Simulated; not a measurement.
**MnF (septet): correlated methods under varied settings**

Aim: run MnF (septet) at one geometry under a spread of methods and options, and see what each costs and gives.

Method: the settings change from run to run; program: unnamed code, Gaussian basis.

20 further runs of the same task are left out: 4 for a known fault of the program, 8 that didn't finish, 8 set aside as unsound or not needed.

## (1) What is computed

The geometry is a PBE0/def2-TZVP stationary point (not a proven minimum) of the parent state, kept for this charge and spin.

2 atoms, charge 0, spin multiplicity 7.

Atoms are counted from 1 here; the program's logs count them from 0.

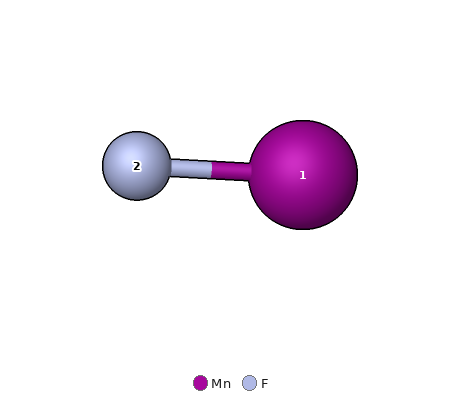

The structure; manganese purple, fluorine light blue; atoms are numbered from 1 in the order of the file.

## (2) BCCD(T) on UHF/def2-SVP

Contents of in.yaml:

```yaml
crystal:
  periodic: [false, false, false]
  atoms:
    - {symbol: Mn, position_ang: [0.000000, 0.000000, 0.000000]}
    - {symbol: F, position_ang: [0.000000, 0.000000, 1.785600]}
basis:
  gaussian: {orbitals: def2-SVP}
magnetization: {spin_polarized: true, initial_magnetization: 6}
correlation: {method: bccd_t, electrons: outside_noble_gas}
```

Command:

```console
> dft run in.yaml --threads 1 --pin off --events-out ev --progress --plain --max-ram 2393MiB
```

What it wrote:

```text
Functional definition: HF
  name "HF"
  cite "Fock, Z. Phys. 61, 126 (1930) doi:10.1007/BF01340294"
  parent pbe
  exchange = exact_x
  correlation = 0
483 factors; integrals over basis functions are off by at most 5.9e-4 eV
mean field evaluation 1: about -33986.6279 eV, gradient 1.7e1 eV
mean field evaluation 2: about -33986.7881 eV, gradient 1.7e1 eV
mean field evaluation 4: about -33989.3917 eV, gradient 4.6e0 eV
mean field evaluation 8: about -33989.6594 eV, gradient 9.7e-1 eV
mean field evaluation 16: about -33989.6703 eV, gradient 1.7e-5 eV
mean field -33989.67032821 eV, -1249.0973455357 hartree, gradient 2.7e-6 eV, S^2 12.002495; 0 other end points of the search recorded, 0 dependent functions left out
10 core orbitals not correlated: weight in the atoms' cores, before any rotation towards them, 0.997 or more for the frozen orbitals, at most 0.002 for the correlated occupied ones
reference -33989.67032821 eV, -1249.0973455357 hartree; 10, 4 occupied and 25, 31 virtual orbitals, 483 factors
second order -7.01663059 eV of doubles, -0.00000000 eV of singles
cycle   1  -7.03084217 eV  change   -1.4e-2 eV  update   7.2e-2
cycle   2  -7.17777382 eV  change   -1.5e-1 eV  update   2.6e-2
cycle   3  -7.22124083 eV  change   -4.3e-2 eV  update   1.7e-2
cycle   4  -7.21151309 eV  change    9.7e-3 eV  update   5.3e-3
cycle   5  -7.20772402 eV  change    3.8e-3 eV  update   1.8e-3
cycle   6  -7.20806052 eV  change   -3.4e-4 eV  update   7.5e-4
cycle   7  -7.20853363 eV  change   -4.7e-4 eV  update   2.8e-4
cycle   8  -7.20864130 eV  change   -1.1e-4 eV  update   1.4e-4
cycle   9  -7.20865203 eV  change   -1.1e-5 eV  update   4.4e-5
cycle  10  -7.20865322 eV  change   -1.2e-6 eV  update   1.7e-5
perturbative correction -0.13344378 eV, -0.0049039683 hartree
Total energy: -33997.01242520 eV, -1249.3671626235 hartree
```

Wall time 8 s (1 thread of AMD EPYC, shared host).

From the report: ⟨S²⟩ of the determinant 12.002 (pure septet: 12.00); correlation -7.3421 eV; largest double amplitude 0.03.

## (3) HF/def2-mTZVP

Contents of in.yaml:

```yaml
crystal:
  periodic: [false, false, false]
  atoms:
    - {symbol: Mn, position_ang: [0.000000, 0.000000, 0.000000]}
    - {symbol: F, position_ang: [0.000000, 0.000000, 1.785600]}
basis:
  gaussian: {orbitals: def2-mTZVP, fitting: {mean_field: def2-universal-jkfit}}
magnetization: {spin_polarized: true, initial_magnetization: 6}
hamiltonian: {xc: hf}
output: {orbitals: {seedname: orbitals}}
```

The command is unchanged.

What it wrote:

```text
Functional definition: HF
  name "HF"
  cite "Fock, Z. Phys. 61, 126 (1930) doi:10.1007/BF01340294"
  parent pbe
  exchange = exact_x
  correlation = 0
341 factors; integrals over basis functions are off by at most 1.6e0 eV
mean field evaluation 1: about -33994.2163 eV, gradient 1.8e1 eV
mean field evaluation 2: about -33996.4185 eV, gradient 8.4e0 eV
mean field evaluation 4: about -33997.1806 eV, gradient 2.1e0 eV
mean field evaluation 8: about -33997.2409 eV, gradient 1.4e-4 eV
mean field -33997.24086447 eV, -1249.3755576116 hartree, gradient 1.6e-5 eV, S^2 12.002717; 0 other end points of the search recorded, 0 dependent functions left out
reference -33997.24086447 eV, -1249.3755576116 hartree; 20, 14 occupied and 32, 38 virtual orbitals, 341 factors
Total energy: -33997.24086447 eV, -1249.3755576116 hartree
```

It took 2.2 s on 1 thread of AMD EPYC, shared host.

From the report: ⟨S²⟩ of the determinant 12.003 (pure septet: 12.00).

## (4) CCSD(T) on UHF/def2-SVP

Contents of in.yaml:

```yaml
crystal:
  periodic: [false, false, false]
  atoms:
    - {symbol: Mn, position_ang: [0.000000, 0.000000, 0.000000]}
    - {symbol: F, position_ang: [0.000000, 0.000000, 1.785600]}
basis:
  gaussian: {orbitals: def2-SVP}
magnetization: {spin_polarized: true, initial_magnetization: 6}
correlation: {method: ccsd_t, electrons: all}
```

The command is unchanged.

What it wrote, cut to the lines that bear on the results:

```text
Functional definition: HF
  name "HF"
  cite "Fock, Z. Phys. 61, 126 (1930) doi:10.1007/BF01340294"
  parent pbe
[...]
483 factors; integrals over basis functions are off by at most 5.9e-4 eV
[...]
mean field -33989.67032821 eV, -1249.0973455357 hartree, gradient 2.7e-6 eV, S^2 12.002495; 0 other end points of the search recorded, 0 dependent functions left out
reference -33989.67032821 eV, -1249.0973455357 hartree; 20, 14 occupied and 25, 31 virtual orbitals, 483 factors
second order -11.07683035 eV of doubles, -0.00000000 eV of singles
cycle   1  -11.13778897 eV  change   -6.1e-2 eV  update   7.9e-2
[...]
cycle   9  -11.40095436 eV  change   -5.9e-6 eV  update   4.0e-5
perturbative correction -0.17971149 eV, -0.0066042756 hartree
Total energy: -34001.25099407 eV, -1249.5229271562 hartree
```

Wall time 14 s (1 thread of AMD EPYC, shared host).

From the report: ⟨S²⟩ of the determinant 12.002 (pure septet: 12.00); correlation -11.5807 eV; T1 0.013; largest double amplitude 0.03.

## (5) CCSD on UHF/6-31G

in.yaml: that of step 4 with these lines changed.

```diff
@@ -6,4 +6,6 @@
 basis:
-  gaussian: {orbitals: def2-SVP}
+  gaussian: {orbitals: 6-31G}
 magnetization: {spin_polarized: true, initial_magnetization: 6}
-correlation: {method: ccsd_t, electrons: all}
+correlation: {method: ccsd, electrons: valence}
+scf: {lower_state_search: off}
+output: {forces: true}
```

Same command.

What it wrote, cut to the lines that bear on the results:

```text
Functional definition: HF
  name "HF"
  cite "Fock, Z. Phys. 61, 126 (1930) doi:10.1007/BF01340294"
  parent pbe
[...]
351 factors; integrals over basis functions are off by at most 4.1e-4 eV
[...]
mean field -33992.17005645 eV, -1249.1892088541 hartree, gradient 4.0e-6 eV, S^2 12.002593; 0 other end points of the search recorded, 0 dependent functions left out
6 core orbitals not correlated: weight in the atoms' cores, before any rotation towards them, 1.000 or more for the frozen orbitals, at most 0.000 for the correlated occupied ones
reference -33992.17005645 eV, -1249.1892088541 hartree; 14, 8 occupied and 18, 24 virtual orbitals, 351 factors
second order -6.95355870 eV of doubles, -0.00000000 eV of singles
cycle   1  -6.96702697 eV  change   -1.3e-2 eV  update   8.6e-2
[...]
cycle  13  -7.25414542 eV  change    1.2e-6 eV  update   1.9e-6
[...]
Total energy: -33999.42420187 eV, -1249.4557937813 hartree
Atom 0 at     0.000000     0.000000     0.000000 Å, force     0.000000     0.000000    -1.979941 eV/Å
Atom 1 at     0.000000     0.000000     1.785600 Å, force     0.000000     0.000000     1.979941 eV/Å
Dipole moment:     0.000000    -0.000000    -0.556198 e Å
Checks for a lower state left out: starts, cluster_reference, orbital_swaps, neighbouring_geometries, increment
```

It took 11 s on 1 thread of AMD EPYC, shared host.

From the report: ⟨S²⟩ of the determinant 12.003 (pure septet: 12.00); correlation -7.2541 eV; T1 0.017; largest double amplitude 0.03.

## (6) CCSD on ROHF/def2-SVP

Contents of in.yaml:

```yaml
crystal:
  periodic: [false, false, false]
  atoms:
    - {symbol: Mn, position_ang: [0.000000, 0.000000, 0.000000]}
    - {symbol: F, position_ang: [0.000000, 0.000000, 1.785600]}
basis:
  gaussian: {orbitals: def2-SVP}
magnetization: {spin_polarized: false, initial_magnetization: 6}
correlation: {method: ccsd, electrons: all}
```

The command is unchanged.

What it wrote, cut to the lines that bear on the results:

```text
Functional definition: HF
  name "HF"
  cite "Fock, Z. Phys. 61, 126 (1930) doi:10.1007/BF01340294"
  parent pbe
[...]
483 factors; integrals over basis functions are off by at most 5.9e-4 eV
[...]
mean field -33989.63976991 eV, -1249.0962225390 hartree, gradient 2.8e-6 eV, S^2 12.000000; 0 other end points of the search recorded, 0 dependent functions left out
[...]
reference -33989.63976991 eV, -1249.0962225390 hartree; 20, 14 occupied and 25, 31 virtual orbitals, 483 factors
second order -11.07008477 eV of doubles, -0.02369125 eV of singles
cycle   1  -11.16810451 eV  change   -7.4e-2 eV  update   7.9e-2
[...]
cycle   9  -11.43335759 eV  change    2.4e-6 eV  update   3.9e-5
Total energy: -34001.07312751 eV, -1249.5163906807 hartree
```

Wall time 11 s (1 thread of AMD EPYC, shared host).

From the report: correlation -11.4334 eV; T1 0.014; largest double amplitude 0.03.

## (7) NEVPT2(12,9)/def2-SVP

in.yaml: that of step 6 with these lines changed.

```diff
@@ -8,2 +8,3 @@
 magnetization: {spin_polarized: false, initial_magnetization: 6}
-correlation: {method: ccsd, electrons: all}
+correlation: {method: sc_nevpt2, electrons: outside_noble_gas, active_space: {window: {electrons: 12, orbitals: 9}}}
+accuracy: high
```

Launched as before.

What it wrote, cut to the lines that bear on the results:

```text
Functional definition: HF
  name "HF"
  cite "Fock, Z. Phys. 61, 126 (1930) doi:10.1007/BF01340294"
  parent pbe
[...]
892 factors; integrals over basis functions are off by at most 3.7e-9 eV
[...]
mean field -33989.63986868 eV, -1249.0962261687 hartree, gradient 2.6e-8 eV, S^2 12.000000; 0 other end points of the search recorded, 0 dependent functions left out
reference -33989.63986868 eV, -1249.0962261687 hartree; 20, 14 occupied and 25, 31 virtual orbitals, 892 factors
state -33989.64617050 eV, -1249.0964577563 hartree
state -33989.64617050 eV, -1249.0964577563 hartree; corrected -33995.86885482 eV, -1249.3251371870 hartree
WARN: 2 active orbitals are nearly empty or full. The corrections depend on them more than the energy does, and are more stable in an active space without them
Total energy: -33995.86885482 eV, -1249.3251371870 hartree
```

It took 8 s on 1 thread of AMD EPYC, shared host.

From the report: 24 determinants; active occupations 2.00, 2.00, 2.00, 1.00, 1.00, 1.00, 1.00, 1.00, 1.00. The report marks this result as in doubt.

## (8) The runs in one table

Where basis and cores are those of an earlier UCCSDT(Q)/def2-SVP run (-33997.0351 eV), and the state is the same kind, the miss against it is given. † marks a result that the program doubts.

| level | correlated | functions | energy (eV) | from UCCSDT(Q) (meV) | time |
| --- | --- | --- | --- | --- | --- |
| BCCD(T) on UHF/def2-SVP | outside noble gas | 45 | -33997.0124 | 22.7 | 8 s |
| HF/def2-mTZVP |  | 52 | -33997.2409 |  | 2.2 s |
| CCSD(T) on UHF/def2-SVP | all | 45 | -34001.2510 |  | 14 s |
| CCSD on UHF/6-31G | valence | 38 | -33999.4242 |  | 11 s |
| CCSD on ROHF/def2-SVP | all | 45 | -34001.0731 |  | 11 s |
| NEVPT2(12,9)/def2-SVP † | outside noble gas | 45 | -33995.8689 | 1166.2 | 8 s |

## (9) What came out

| quantity | value |
| --- | --- |
| runs | 6 |
| quickest | HF/def2-mTZVP, 2.2 s |
| slowest | CCSD(T) on UHF/def2-SVP, 14 s |

**Reading.** Total energies in different bases, with other cores or another treatment of relativity can't be set against each other. CCSD(T) on UHF/def2-SVP took 6 times as long as HF/def2-mTZVP; the jobs differ in more than the method. Among the correlated runs with a miss given, it spans +23 to +1166 meV.
